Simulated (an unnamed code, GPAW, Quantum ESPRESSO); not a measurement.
# Mg2Ge: valence-band photoemission, part 7 of 8

Aim: the valence spectrum of Mg2Ge from He I to hard X-rays, and which orbitals make each feature.

unnamed code, Quantum ESPRESSO 7.5 and GPAW 26.7.0; DFT, PBE, plane-wave PAW, default files, scalar-relativistic (the session's first sound run).

So far. Step 5 (The same cell in Quantum ESPRESSO): The run ends at a pressure of 0.99 GPa. Step 8 (Quantum ESPRESSO: bands): On this path the gap is indirect, 0.15 eV, with the valence top at Γ and the conduction bottom at X. The least direct gap is 1.06 eV.

The database entry behind the starting cell differs from later determinations by our own check (0.1 to 0.3 % short, probably kX units), so it need not match the best structure at ambient conditions.

### Step 9. GPAW, plane waves

This step: DFT, PBE, PAW datasets of GPAW, plane waves, scalar-relativistic (GPAW 26.7.0).

GPAW, with its own PAW datasets and plane waves, is a further check on the main run's cell.

run.py

```python
import json
import numpy as np
from ase import Atoms
from ase.parallel import paropen
from gpaw import GPAW, PW, FermiDirac, Mixer, MixerDif, setup_paths

atoms = Atoms(['Ge', 'Mg', 'Mg'],
              cell=[[0.0, 3.189, 3.189], [3.189, 0.0, 3.189], [3.189, 3.189, 0.0]],
              scaled_positions=[[0.0, 0.0, 0.0], [0.75, 0.75, 0.75], [0.25, 0.25, 0.25]],
              pbc=(True, True, True))
params = dict(mode=PW(420),
              xc='PBE',
              kpts={'size': (10, 10, 10), 'gamma': True},
              occupations=FermiDirac(0.05),
              nbands=-10,
              maxiter=200,
              txt='gs.txt')
atoms.calc = calc = GPAW(**params)
atoms.get_potential_energy()
ef = calc.get_fermi_level()
nk, ns = len(calc.get_ibz_k_points()), calc.get_number_of_spins()
out = dict(free=atoms.get_potential_energy(force_consistent=True), ef=ef, nel=calc.get_number_of_electrons(), cell=atoms.cell[:], frac=atoms.get_scaled_positions(wrap=False),
           eig=[[calc.get_eigenvalues(k, s) for k in range(nk)] for s in range(ns)], forces=atoms.get_forces(apply_constraint=False))
dense = calc.fixed_density(kpts={'size': (14, 14, 14), 'gamma': True}, txt='dos.txt')
out['eig_dense'] = [[dense.get_eigenvalues(k, s) for k in range(len(dense.get_ibz_k_points()))] for s in range(ns)]
dos = dense.dos(shift_fermi_level=False)
e = ef + np.arange(-30, 12, 0.05)
out['e'], out['dos'] = e - ef, dos.raw_dos(e, width=0.1)
kpts = [[0.0, 0.0, 0.0], [0.033333, 0.0, 0.033333], [0.066667, 0.0, 0.066667], [0.1, 0.0, 0.1], ..., [0.5, 0.0, 0.5]]  # list cut here
bands = calc.fixed_density(kpts=kpts, symmetry='off', txt='bands.txt', convergence={'bands': -2})
out['band_e'] = [[bands.get_eigenvalues(k, s) for k in range(len(kpts))] for s in range(ns)]
with paropen('out.json', 'w') as f:
    json.dump(out, f, default=lambda a: a.tolist())
```

Run with:

```sh
OMP_NUM_THREADS=1 mpirun -n 4 gpaw python run.py > run.log
```

Output:

```text
__  _  _
 | _ |_)|_||  |
 |__||  | ||/\| - 26.7.0

units:  Angstrom and eV
cores:  4
OpenMP: True

Versions:

Paths:

Git-hashes:

OMP_NUM_THREADS: 1

Environment variables:
  GPAW_CPUPY:          False
  GPAW_DEBUG:          False
  GPAW_MPI_BACKEND:    cgpaw
  GPAW_MPI_OPTIONS:    None
  GPAW_NO_C_EXTENSION: False
  GPAW_NO_GPU_MPI:     False
  GPAW_TRACE:          False
  GPAW_USE_GPUS:       False

Input parameters:
  mode=PW(ecut=420.0),
  kpts=MonkhorstPack(size=(10, 10, 10), gamma=True),
  maxiter=200,
  nbands=-10,
  occupations=Occupations(name='fermi-dirac', width=0.05, fixmagmom=False),
  xc=XC(name='PBE')

Diagonalizing LCAO Hamiltonian
Converting LCAO to pw mode

                      Mg

            Mg

       Ge

Atoms  # Å, Bohr magnetons
|   | symbol |        x |        y |        z |    initial magnetic moments |
|---|--------|----------|----------|----------|-----------------------------|
| 0 |     Ge | 0.000000 | 0.000000 | 0.000000 | ( 0.0000,  0.0000,  0.0000) |
| 1 |     Mg | 4.783500 | 4.783500 | 4.783500 | ( 0.0000,  0.0000,  0.0000) |
| 2 |     Mg | 1.594500 | 1.594500 | 1.594500 | ( 0.0000,  0.0000,  0.0000) |

Unit cell  # Å
| periodic |        x |        y |        z |  lengths |    angles |
|----------|----------|----------|----------|----------|-----------|
|      yes | 0.000000 | 3.189000 | 3.189000 | 4.509927 | 60.000000 |
|      yes | 3.189000 | 0.000000 | 3.189000 | 4.509927 | 60.000000 |
|      yes | 3.189000 | 3.189000 | 0.000000 | 4.509927 | 60.000000 |

Number of symmetries: 48
Symmetry operations  # r_c * U_cc + t_c -> r_c
|    | kind |            matrix            |
|----|------|------------------------------|
|  0 |  σ   |  1, 0, 0,  1, 0,-1,  1,-1, 0 |
|  1 |  C2  |  1, 0, 0,  1,-1, 0,  1, 0,-1 |
|  2 |  E   |  1, 0, 0,  0, 1, 0,  0, 0, 1 |
|  3 |  σ   |  1, 0, 0,  0, 0, 1,  0, 1, 0 |
|  4 |  C4  |  1, 0,-1,  1, 0, 0,  1,-1, 0 |
|  5 |  S6  |  1, 0,-1,  1,-1, 0,  1, 0, 0 |
|  6 |  σ   |  1, 0,-1,  0, 1,-1,  0, 0,-1 |
|  7 |  C3  |  1, 0,-1,  0, 0,-1,  0, 1,-1 |
|  8 |  S6  |  1,-1, 0,  1, 0, 0,  1, 0,-1 |
|  9 |  C4  |  1,-1, 0,  1, 0,-1,  1, 0, 0 |
| 10 |  C3  |  1,-1, 0,  0,-1, 1,  0,-1, 0 |
| 11 |  σ   |  1,-1, 0,  0,-1, 0,  0,-1, 1 |
| 12 |  σ   |  0, 1, 0,  1, 0, 0,  0, 0, 1 |
| 13 |  C4  |  0, 1, 0,  0, 1,-1, -1, 1, 0 |
| 14 |  C3  |  0, 1, 0,  0, 0, 1,  1, 0, 0 |
| 15 |  S6  |  0, 1, 0, -1, 1, 0,  0, 1,-1 |
| 16 |  C2  |  0, 1,-1,  1, 0,-1,  0, 0,-1 |
| 17 |  σ   |  0, 1,-1,  0, 1, 0, -1, 1, 0 |
| 18 |  S4  |  0, 1,-1,  0, 0,-1,  1, 0,-1 |
| 19 |  C4  |  0, 1,-1, -1, 1, 0,  0, 1, 0 |
| 20 |  C3  |  0, 0, 1,  1, 0, 0,  0, 1, 0 |
| 21 |  σ   |  0, 0, 1,  0, 1, 0,  1, 0, 0 |
| 22 |  S6  |  0, 0, 1,  0,-1, 1, -1, 0, 1 |
| 23 |  C4  |  0, 0, 1, -1, 0, 1,  0,-1, 1 |
| 24 |  S4  |  0, 0,-1,  1, 0,-1,  0, 1,-1 |
| 25 |  C3  |  0, 0,-1,  0, 1,-1,  1, 0,-1 |
| 26 |  C2  |  0, 0,-1,  0,-1, 0, -1, 0, 0 |
| 27 |  S6  |  0, 0,-1, -1, 0, 0,  0,-1, 0 |
| 28 |  S4  |  0,-1, 1,  1,-1, 0,  0,-1, 0 |
| 29 |  C4  |  0,-1, 1,  0, 0, 1, -1, 0, 1 |
| 30 |  C2  |  0,-1, 1,  0,-1, 0,  1,-1, 0 |
| 31 |  σ   |  0,-1, 1, -1, 0, 1,  0, 0, 1 |
| 32 |  C3  |  0,-1, 0,  1,-1, 0,  0,-1, 1 |
| 33 |  S6  |  0,-1, 0,  0, 0,-1, -1, 0, 0 |
| 34 |  S4  |  0,-1, 0,  0,-1, 1,  1,-1, 0 |
| 35 |  C2  |  0,-1, 0, -1, 0, 0,  0, 0,-1 |
| 36 |  C2  | -1, 1, 0,  0, 1, 0,  0, 1,-1 |
| 37 |  S6  | -1, 1, 0,  0, 1,-1,  0, 1, 0 |
| 38 |  S4  | -1, 1, 0, -1, 0, 1, -1, 0, 0 |
| 39 |  C3  | -1, 1, 0, -1, 0, 0, -1, 0, 1 |
| 40 |  S6  | -1, 0, 1,  0, 0, 1,  0,-1, 1 |
| 41 |  C2  | -1, 0, 1,  0,-1, 1,  0, 0, 1 |
| 42 |  C3  | -1, 0, 1, -1, 1, 0, -1, 0, 0 |
| 43 |  S4  | -1, 0, 1, -1, 0, 0, -1, 1, 0 |
| 44 |  C2  | -1, 0, 0,  0, 0,-1,  0,-1, 0 |
| 45 |  i   | -1, 0, 0,  0,-1, 0,  0, 0,-1 |
| 46 |  σ   | -1, 0, 0, -1, 1, 0, -1, 0, 1 |
| 47 |  C2  | -1, 0, 0, -1, 0, 1, -1, 1, 0 |

BZ-sampling:
  Number of BZ points: 1000
  Number of IBZ points: 47

  Monkhorst-Pack size: [10, 10, 10]
  Monkhorst-Pack shift: [0.05, 0.05, 0.05]

K-points  # in reciprocal-cell coordinates
|     |                                coordinates |     weight |
|-----|--------------------------------------------|------------|
|   0 | (  0.00000000,   0.00000000,   0.00000000) | 0.00100000 |
|   1 | (  0.10000000,   0.10000000,   0.00000000) | 0.00600000 |
|   2 | (  0.10000000,   0.10000000,   0.10000000) | 0.00800000 |
|   3 | (  0.20000000,   0.10000000,   0.10000000) | 0.01200000 |
|   4 | (  0.20000000,   0.20000000,   0.00000000) | 0.00600000 |
|   5 | (  0.20000000,   0.20000000,   0.10000000) | 0.02400000 |
|   6 | (  0.20000000,   0.20000000,   0.20000000) | 0.00800000 |
|   7 | (  0.30000000,   0.20000000,   0.10000000) | 0.02400000 |
|   8 | (  0.30000000,   0.20000000,   0.20000000) | 0.02400000 |
|   9 | (  0.30000000,   0.30000000,   0.00000000) | 0.00600000 |
| ... |                                            |            |
|  46 | (  0.50000000,   0.50000000,   0.50000000) | 0.00400000 |

Plane wave coefficients: 1295
Cutoff: 420.0 eV

Spin-components: 1 (collinear spins)
Bands:           22
Projectors:      15
Spin-degeneracy: 2
Datatype:        complex128

  Storage: CPU
  Wave functions: 20_564_192 bytes (5_141_048 per core)
  Projectors: 20_564_192 bytes (5_141_048 per core)

Parallelization:
  kpt:    4
  domain: 1
  band:   1

Density:
  Valence electrons: 24.0
  Components: 1
  Grid points: [24 24 24]
  Charge: 0.0  # |e|

Potential:
  Grid points: [24 24 24]

species:
  Ge:
    name:    Germanium
    Z:       32.0
    valence: 4
    core:    28
    charge:  0.0  # [|e|]
    file:    Ge.PBE.gz
    compensation charges:
      type: gauss
      rc: 0.32  # [Å]
      lmax: 2
    cutoffs:
      filter: 1.77  # [Å]
      core: 3.42  # [Å]
    projectors
    | kind |    occ | energy [eV] | rcut [Å] |
    |------|--------|-------------|----------|
    |   4s |  2.000 |     -11.726 |    1.005 |
    |   4p |  2.000 |      -3.896 |    1.005 |
    |    s |        |      15.485 |    1.005 |
    |    p |        |      23.315 |    1.005 |
    |    d |        |       0.000 |    1.005 |

    Using partial waves for Ge as LCAO basis

  Mg:
    name:    Magnesium
    Z:       12.0
    valence: 10
    core:    2
    charge:  0.0  # [|e|]
    file:    Mg.PBE.gz
    compensation charges:
      type: gauss
      rc: 0.33  # [Å]
      lmax: 2
    cutoffs:
      filter: 1.86  # [Å]
      core: 0.54  # [Å]
    projectors
    | kind |    occ | energy [eV] | rcut [Å] |
    |------|--------|-------------|----------|
    |   2s |  2.000 |     -79.840 |    1.090 |
    |   3s |  2.000 |      -4.705 |    1.090 |
    |   2p |  6.000 |     -46.613 |    1.085 |
    |   3p |  0.000 |      -1.330 |    1.085 |
    |    d |        |       0.000 |    1.037 |

    Using partial waves for Mg as LCAO basis

Reference energy: -67996.927630  # eV

eigensolver:
  PPCG
  Converge bands: occupied
  niter=2

density mixing:
  MSR1-Mixer
  Pratt-step length: 0.05
  Maximum mixing coefficient: 0.75
  Old densities: 10
  SVD Regularization: 0.005
  Good broyden scale: 1.0
  Trust region scale: 1.0
  Backstep threshold: 4.0
  History deletion threshold: 6.0
  Fourier metric: weight=20.0, sigma=0.015

occupation numbers:
  Fermi-Dirac:
    width: 0.0500  # eV

poisson solver:
  ecut: 3360.0  # eV

xc functional:
  name: PBE with 2 nearest neighbor stencil

convergence criteria:
- Maximum [total energy] change in last 3 cyles: 0.0005 eV / valence electron
- Maximum integral of absolute [dens]ity change: 0.0001 electrons / valence electron
- Maximum integral of absolute [eigenst]ate change: 4e-08 eV^2 / valence electron
maximum number of iterations: 200

SCF iterations
|iter     |      energy | eigst |  dens |
|---------|-------------|-------|-------|
|iter:   1|   -8.794380 | -0.20 |       |
|iter:   2|   -8.732879 | -2.28 | -1.17 |
|iter:   3|   -8.482577 | -1.79 | -1.20 |
|iter:   4|   -8.485068 | -3.37 | -1.85 |
|iter:   5|   -8.485568c| -3.96 | -2.31 |
|iter:   6|   -8.485575c| -5.80 | -3.54 |
|iter:   7|   -8.485577c| -6.82 | -3.95 |
|iter:   8|   -8.485577c| -8.19c| -4.86c|

Converged in 8 steps
Energy contributions relative to reference atoms: (reference = -67996.927630)

Energy contributions:
  Kinetic:          11.576440
  Coulomb:          -7.221651
  Zero:             -0.054649
  External:          0.000000
  Xc:              -12.785362
  Entropy:          -0.000711
  Spinorbit:         0.000000
  ----------------------------
  Free energy:      -8.485933
  Extrapolated:     -8.485577

dipole moment: (-20.795477, -20.795477, -20.795477)  # |e|*Ang

Fermi level: 4.646
Eigenvalues  # (at kpt = [0.000, 0.000, 0.000])
| band index |      eig [eV] | occ [0-2] |
|------------|---------------|-----------|
|          0 |       -71.644 |     2.000 |
|        ... |               |           |
|          4 |       -38.420 |     2.000 |
|          5 |       -38.406 |     2.000 |
|          6 |       -38.406 |     2.000 |
|          7 |       -38.406 |     2.000 |
|          8 |        -5.200 |     2.000 |
|          9 |         4.547 |     1.755 |
|         10 |         4.547 |     1.755 |
|         11 |         4.547 |     1.755 |
|         12 |         5.628 |     0.000 |
|         13 |         7.360 |     0.000 |
|         14 |         7.360 |     0.000 |
|         15 |         7.360 |     0.000 |
|         16 |        10.646 |     0.000 |
|         17 |        10.646 |     0.000 |
|         18 |        10.750 |     0.000 |
|         19 |        11.637 |     0.000 |
|        ... |               |           |
|         21 |        11.637 |     0.000 |

Gap: 0.134 eV
Transition (v -> c):
  (s=0, k=0, n=11, [0.00, 0.00, 0.00]) -> (s=0, k=41, n=12, [0.50, 0.50, 0.00])
Direct/indirect transitions are different
Direct gap: 1.081 eV
Transition at: (s=0, k=0, n=11, [0.00, 0.00, 0.00])

Forces  # eV/Ang
|        x |        y |        z |
|----------|----------|----------|
| -0.00000 | -0.00000 |  0.00000 |  # Ge   0
| -0.00000 | -0.00000 | -0.00000 |  # Mg   1
| -0.00000 | -0.00000 |  0.00000 |  # Mg   2

  Forces:  0.072  #

Max RSS: 244.207  # MiB
```

This step gave:

* free energy: -8.486 eV
* Fermi energy: 4.646 eV
* gap on the path: 0.1336 eV
* least direct gap on the path: 1.081 eV
* valence top on path: 0 eV
* gap from the DOS mesh: 0.1337 eV

Electronic bands along the path, in eV, zero at the valence-band maximum; v1 is the highest filled band, c1 the lowest empty one:

```tsv
point	v4	v3	v2	v1	c1	c2	c3	c4
Γ	-9.75	0.00	0.00	0.00	1.08	2.81	2.81	2.81
X	-8.04	-4.54	-2.02	-2.02	0.13	0.54	7.92	7.92
U	-8.06	-4.11	-3.52	-1.69	0.70	3.13	6.07	6.10
jump to K	-8.06	-4.11	-3.52	-1.69	0.70	3.13	6.07	6.10
Γ	-9.75	0.00	0.00	0.00	1.08	2.81	2.81	2.81
L	-8.50	-4.86	-0.74	-0.74	1.02	2.75	2.75	4.84
W	-8.00	-3.69	-3.69	-2.72	2.78	3.74	3.79	3.79
X	-8.04	-4.54	-2.02	-2.02	0.13	0.54	7.92	7.92
```

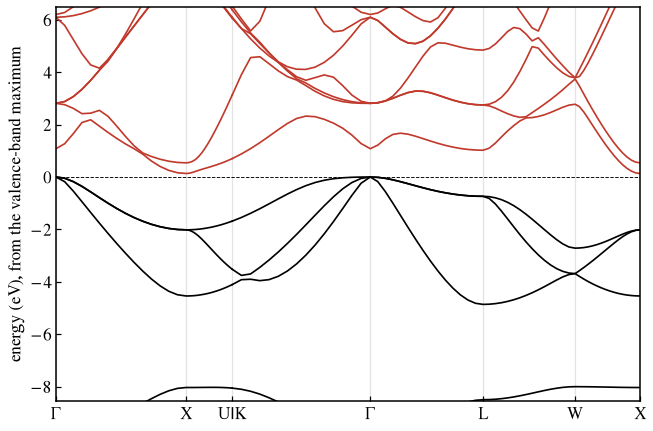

Electronic bands along the path; lines of filled and empty bands in two colours.

The DOS has structure finer than the step of the table below, so its rows give means over 1 eV, whole bins alone (the curve runs from -10.9 to 6.7 eV). Peaks (eV: height): -8.1: 2.25, -4.1: 2.47, 2.9: 2.37, 3.4: 2.28, 4.2: 2.27, 5.2: 2.38, 6.5: 2.72.

The DOS by E, zero at the valence-band maximum; means over each step:

```tsv
E (eV)	DOS (states/eV/cell)
-10	0.0585
-9	0.847
-8	1.09
-7	0
-6	0
-5	0.189
-4	1.47
-3	1.08
-2	1.62
-1	1.40
0	0.294
1	0.780
2	1.59
3	1.91
4	1.67
5	1.64
6	1.60
```

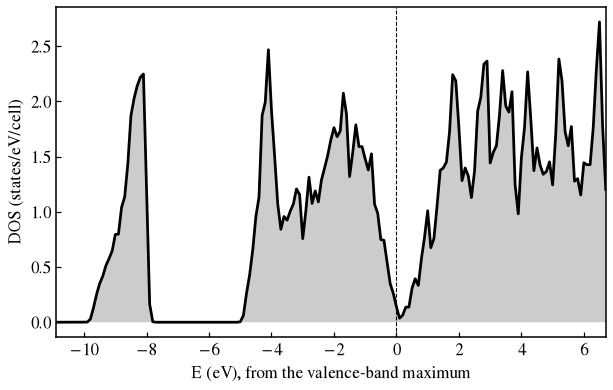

DOS, plotted against E.

[end of part 7 of 8]

[Logs are printed without paths, hosts, clocks, repeated set-up lines and the standing remarks that a program may print on its own settings, such as how far it seeks lower states.]

[Hosts, paths, dates, database ids (printed as entryN), source tags and the programs' standing remarks are cut or masked in the printed files.]

[Maps of the electrostatic potential energy from the unnamed code leave out the sawtooth potential of an applied field or a dipole correction, so their vacuum need not be flat; work functions include it.]

[Peak lists hold at most the 14 tallest peaks of each spectrum; further lines can be left out.]
